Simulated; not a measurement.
# SrAl2H2: one atom moved over a plane, part 2 of 2

This session takes SrAl2H2 and sets out to map the energy of atom 1 (Sr) over a plane.

DFT PBEsol, scalar-relativistic, plane waves, PAW.

### Step 9. Point p = -0.450, q = 0.225

input.yaml reads:

```yaml
crystal:
  lattice:
    - [4.525297939, 0.0, 0.0]
    - [-2.2626489695, 3.9190229748, 0.0]
    - [0.0, 0.0, 4.7214]
  atoms:
    - { symbol: Sr, position: [-0.1109119861, -0.081193209, 0.0476553565] }
    - { symbol: Al, position: [0.3333333333, 0.6666666667, 0.4589] }
    - { symbol: Al, position: [0.6666666667, 0.3333333333, 0.5411] }
    - { symbol: H, position: [0.3333333333, 0.6666666667, 0.0976] }
    - { symbol: H, position: [0.6666666667, 0.3333333333, 0.9024] }
basis:
  ecutwfc: 420
kpoints:
  mp_grid: { grid: [12, 12, 10] }
hamiltonian:
  xc: pbesol
scf:
  occupations: { method: gaussian, width: 0.15 }
output:
  forces: true
  stress: true
  eigenvalues: true
```

Run with:

```
$ dft run input.yaml --threads 1 --pin off --max-ram 2560MiB --backend cpu --events-out ev --progress --plain --runs-dir out
```

Log, cut to the lines that bear on the results:

```text
Warning: RAYON_NUM_THREADS=1 ignored (pool sized by the plan → 1); use --threads N
[...]
Pseudopotentials: kind: paw
Pseudopotential: Sr, paw, valence charge 10, recommended cutoff 420 eV (normal), Sr.paw
Pseudopotential: Al, paw, valence charge 3, recommended cutoff 420 eV (normal), Al.paw
Pseudopotential: H, paw, valence charge 1, recommended cutoff 420 eV (normal), H.paw
Functional definition: PBEsol
[...]
Crystal: 5 atoms, lattice volume = 83.733 Å³
Basis set: ecut = 420 eV, 1629 PW (Γ), exchange–correlation on 64×64×64 points (8 copies of the dense FFT grid, shifted against one another)
Bands: 14, of which v1, the nominal top of the filled ones, is band 9 counted from 1 (8 counted from 0)
Symmetry: 1 space group operations
Space group: P1 (ITA 1), of the structure as read, at distance tolerance 4.4e-5 Å
k-points: 724 of 1440 (time reversal used)
[...]
SCF converged after 7 iterations
Free energy (F): -4573.754516 eV
[...]
E sigma→0 (E₀):  -4573.753400 eV
Entropy (-TS):   -0.002231 eV (-0.446 meV/atom)
Fermi energy:    6.298753 eV
[...]
--- Forces (eV/Å), atoms counted from 1 ---
  atom   1  Sr     1.34318172     1.13707365    -0.79977075
  atom   2  Al    -0.66921657    -0.44146352     0.55747108
  atom   3  Al    -0.10949623    -0.24345746     0.11951636
  atom   4  H     -0.54285109    -0.28225558     0.05970932
  atom   5  H     -0.02161808    -0.16990243     0.06309079
[...]
--- Stress (GPa, compression-positive) ---
        2.490906       2.012627      -2.329632
        2.012627       0.670709      -1.354627
       -2.329632      -1.354625       0.791587
  P = ⅓ Tr σ = 1.3177 GPa (13.177 kbar)
--- Band table (eV; the first three rows and the last of 724) ---
  k-point 0: bands = ["-29.1479", "-11.2850", "-11.2133", "-11.1797", "-2.4019", "1.8541", "2.9998", "5.7610", "5.8536", "6.6051", "8.5138", "8.7759", "9.9222", "10.1698"]
[...]
```

Run time: 1.7 min. Hardware: 1 thread of Arm Neoverse V1, shared host; peak memory 1.1 GiB.

### Step 10. At p = -0.225, q = -0.450

input.yaml, as its differences from that of step 9:

```diff
@@ -6,3 +6,3 @@
   atoms:
-    - { symbol: Sr, position: [-0.1109119861, -0.081193209, 0.0476553565] }
+    - { symbol: Sr, position: [-0.0554559931, -0.0405966045, -0.0953107129] }
     - { symbol: Al, position: [0.3333333333, 0.6666666667, 0.4589] }
```

Run with:

```
$ dft run input.yaml --threads 1 --pin off --max-ram 2560MiB --backend cpu --events-out ev --progress --plain --runs-dir out
```

Log, cut to the lines that bear on the results:

```text
Warning: RAYON_NUM_THREADS=1 ignored (pool sized by the plan → 1); use --threads N
[...]
Pseudopotentials: kind: paw
Pseudopotential: Sr, paw, valence charge 10, recommended cutoff 420 eV (normal), Sr.paw
Pseudopotential: Al, paw, valence charge 3, recommended cutoff 420 eV (normal), Al.paw
Pseudopotential: H, paw, valence charge 1, recommended cutoff 420 eV (normal), H.paw
Functional definition: PBEsol
[...]
Crystal: 5 atoms, lattice volume = 83.733 Å³
Basis set: ecut = 420 eV, 1629 PW (Γ), exchange–correlation on 64×64×64 points (8 copies of the dense FFT grid, shifted against one another)
Bands: 14, of which v1, the nominal top of the filled ones, is band 9 counted from 1 (8 counted from 0)
Symmetry: 1 space group operations
Space group: P1 (ITA 1), of the structure as read, at distance tolerance 4.4e-5 Å
k-points: 724 of 1440 (time reversal used)
[...]
SCF converged after 6 iterations
Free energy (F): -4573.820171 eV
[...]
E sigma→0 (E₀):  -4573.819653 eV
Entropy (-TS):   -0.001037 eV (-0.207 meV/atom)
Fermi energy:    6.270048 eV
[...]
--- Forces (eV/Å), atoms counted from 1 ---
  atom   1  Sr     0.48904415     0.56865899     1.27409504
  atom   2  Al    -0.16474686    -0.12909767    -0.45505549
  atom   3  Al    -0.23848373    -0.31894892    -0.74482813
  atom   4  H     -0.06005262    -0.03800928    -0.15869754
  atom   5  H     -0.02575145    -0.08259530     0.08434793
[...]
--- Stress (GPa, compression-positive) ---
        0.099479      -0.269500       1.173435
       -0.269500       1.292071       1.368663
        1.173435       1.368665       1.325616
  P = ⅓ Tr σ = 0.9057 GPa (9.057 kbar)
--- Band table (eV; the first three rows and the last of 724) ---
  k-point 0: bands = ["-29.1838", "-11.2886", "-11.2363", "-11.2168", "-2.4139", "1.9594", "3.2287", "5.6140", "5.6342", "6.5016", "8.5946", "8.6200", "10.2482", "10.5487"]
[...]
```

It took 1.7 min on 1 thread of Arm Neoverse V1, shared host; peak memory 1.1 GiB.

### Step 11. Point p = -0.225, q = 0.000

input.yaml, as its differences from that of step 10:

```diff
@@ -6,3 +6,3 @@
   atoms:
-    - { symbol: Sr, position: [-0.0554559931, -0.0405966045, -0.0953107129] }
+    - { symbol: Sr, position: [-0.0554559931, -0.0405966045, 0.0] }
     - { symbol: Al, position: [0.3333333333, 0.6666666667, 0.4589] }
```

Run with:

```
$ dft run input.yaml --threads 1 --pin off --max-ram 2560MiB --backend cpu --events-out ev --progress --plain --runs-dir out
```

Log, cut to the lines that bear on the results:

```text
[...]
SCF converged after 6 iterations
Free energy (F): -4574.083998 eV
[...]
E sigma→0 (E₀):  -4574.082440 eV
Entropy (-TS):   -0.003116 eV (-0.623 meV/atom)
Fermi energy:    6.312174 eV
[...]
--- Forces (eV/Å), atoms counted from 1 ---
  atom   1  Sr     0.42975855     0.42919595    -0.01022642
  atom   2  Al    -0.18555344    -0.14510981     0.19898030
  atom   3  Al    -0.10490474    -0.14532652    -0.19961221
  atom   4  H     -0.11515524    -0.07013798    -0.09604878
  atom   5  H     -0.02413930    -0.06861576     0.10690804
[...]
--- Stress (GPa, compression-positive) ---
       -0.813811       0.330220      -0.241928
        0.330220      -0.834167      -0.002487
       -0.241928      -0.002485      -0.762337
  P = ⅓ Tr σ = -0.8034 GPa (-8.034 kbar)
--- Band table (eV; the first three rows and the last of 724) ---
  k-point 0: bands = ["-29.2462", "-11.3125", "-11.2710", "-11.2625", "-2.4212", "2.0407", "2.9786", "5.7845", "5.8145", "6.6905", "8.8831", "8.9839", "10.0479", "10.0731"]
[...]
```

It took 1.7 min on 1 thread of Arm Neoverse V1, shared host; peak memory 1.1 GiB.

### Step 12. Point p = -0.225, q = 0.450

input.yaml, as its differences from that of step 11:

```diff
@@ -6,3 +6,3 @@
   atoms:
-    - { symbol: Sr, position: [-0.0554559931, -0.0405966045, 0.0] }
+    - { symbol: Sr, position: [-0.0554559931, -0.0405966045, 0.0953107129] }
     - { symbol: Al, position: [0.3333333333, 0.6666666667, 0.4589] }
@@ -23 +23,5 @@
   eigenvalues: true
+  write_density: true
+  write_potential: true
+  elf: true
+  volumetric_format: npy
```

Run with:

```
$ dft run input.yaml --threads 1 --pin off --max-ram 2560MiB --backend cpu --events-out ev --progress --plain --runs-dir out
```

Log, cut to the lines that bear on the results:

```text
Warning: RAYON_NUM_THREADS=1 ignored (pool sized by the plan → 1); use --threads N
[...]
Pseudopotentials: kind: paw
Pseudopotential: Sr, paw, valence charge 10, recommended cutoff 420 eV (normal), Sr.paw
Pseudopotential: Al, paw, valence charge 3, recommended cutoff 420 eV (normal), Al.paw
Pseudopotential: H, paw, valence charge 1, recommended cutoff 420 eV (normal), H.paw
Functional definition: PBEsol
[...]
Crystal: 5 atoms, lattice volume = 83.733 Å³
Basis set: ecut = 420 eV, 1629 PW (Γ), exchange–correlation on 64×64×64 points (8 copies of the dense FFT grid, shifted against one another)
Bands: 14, of which v1, the nominal top of the filled ones, is band 9 counted from 1 (8 counted from 0)
Symmetry: 1 space group operations
Space group: P1 (ITA 1), of the structure as read, at distance tolerance 4.4e-5 Å
k-points: 724 of 1440 (time reversal used)
[...]
SCF converged after 6 iterations
Free energy (F): -4573.811635 eV
[...]
E sigma→0 (E₀):  -4573.811077 eV
Entropy (-TS):   -0.001117 eV (-0.223 meV/atom)
Fermi energy:    6.249419 eV
[...]
--- Forces (eV/Å), atoms counted from 1 ---
  atom   1  Sr     0.65179885     0.57050139    -1.29185850
  atom   2  Al    -0.40032102    -0.31951258     0.75603984
  atom   3  Al    -0.09376143    -0.12916800     0.44462705
  atom   4  H     -0.14230858    -0.08461886    -0.07659843
  atom   5  H     -0.01540111    -0.03719319     0.16793396
[...]
--- Stress (GPa, compression-positive) ---
        1.366806       0.948058      -1.567563
        0.948058       0.124849      -1.371773
       -1.567563      -1.371771       1.309899
  P = ⅓ Tr σ = 0.9339 GPa (9.339 kbar)
--- Band table (eV; the first three rows and the last of 724) ---
  k-point 0: bands = ["-29.1835", "-11.2951", "-11.2324", "-11.2157", "-2.4126", "1.9627", "3.2279", "5.6051", "5.6364", "6.5073", "8.5807", "8.6299", "10.3174", "10.4416"]
[...]
```

Wall time 2.4 min (1 thread of Arm Neoverse V1, shared host); peak memory 1.1 GiB.

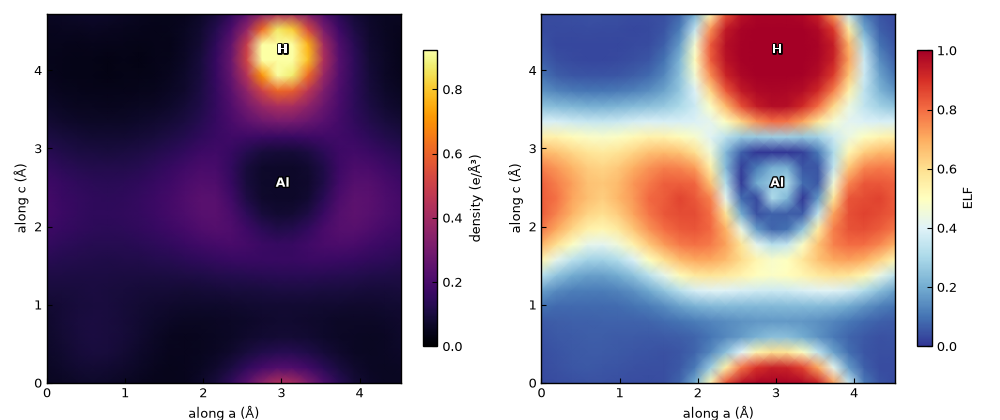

Density (left) and ELF (right) in a lattice plane of the grid's cell (edges 4.53 and 4.72 Å, at 0.333 of the third edge), which holds Al and H. Only atoms in the plane are labelled; the density scale stops at 0.92 e/Å³. Both are smooth fields of the valence electrons: close to the nuclei they are not physical.

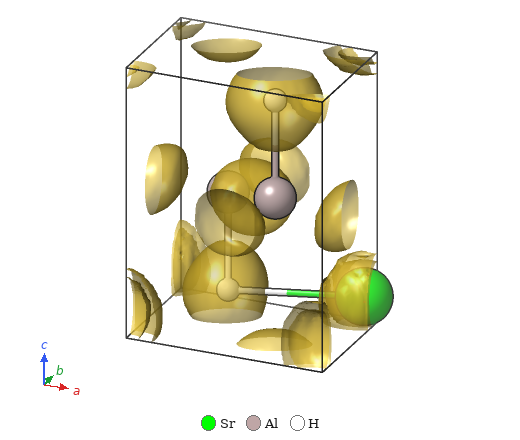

Surface of ELF = 0.85, drawn in one cell.

Maxima of ELF outside the ion cores: 1.00 at H; 0.95 on the Al–Al line, 1.2 Å from Al.

### Step 13. All points together

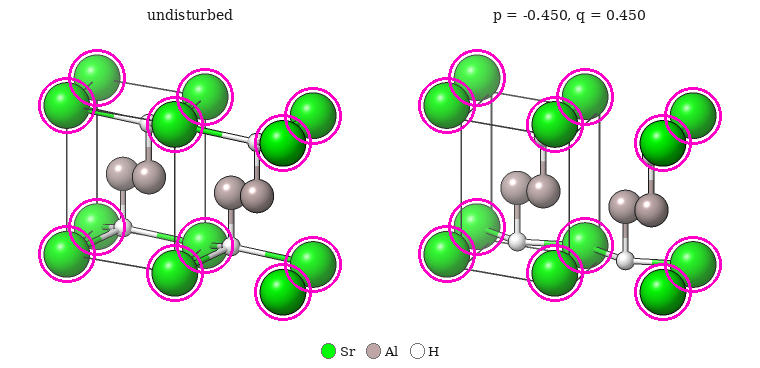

The undisturbed cell and the costliest point of the scan, at one scale, with neighbouring cells. Atom 1 and its images are ringed.

Energy above the undisturbed cell in eV/cell; points alike by symmetry are filled in, and a dash was not computed:

```
 p \ q  -0.450  -0.225  0.000  0.225  0.450
-0.450   0.593   0.356  0.296  0.395  0.668
-0.225   0.329       –  0.065      –  0.338
 0.000   0.246       –  0.000      –  0.246
 0.225   0.338       –  0.065      –  0.329
 0.450   0.668   0.395  0.296  0.356  0.593
```

Pressure in GPa:

```
 p \ q  -0.450  -0.225  0.000  0.225  0.450
-0.450     2.5     1.2    0.8    1.3    2.8
-0.225     0.9       –   -0.8      –    0.9
 0.000     0.4       –   -1.3      –    0.4
 0.225     0.9       –   -0.8      –    0.9
 0.450     2.8     1.3    0.8    1.2    2.5
```

Gap on the mesh in eV:

```csv
p \ q,-0.450,-0.225,0.000,0.225,0.450
-0.450,0.05,0.00,0.00,0.00,0.00
-0.225,0.00,–,0.00,–,0.00
0.000,0.11,–,0.00,–,0.11
0.225,0.00,–,0.00,–,0.00
0.450,0.00,0.00,0.00,0.00,0.05
```

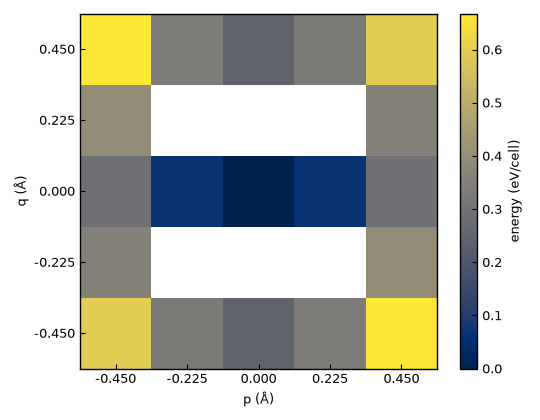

The energy map; blank cells were not computed.

### Step 14. Outcome

What follows sums up all 2 parts.

| quantity | value |
| --- | --- |
| highest point | 0.668 eV/cell at (p, q) = (-0.450, 0.450) |
| lowest point away from the origin | 0.065 eV/cell at (-0.225, 0.000) |

**Reading.** No computed point lies below the origin. The gap on the mesh runs from 0.00 to 0.11 eV over the map.
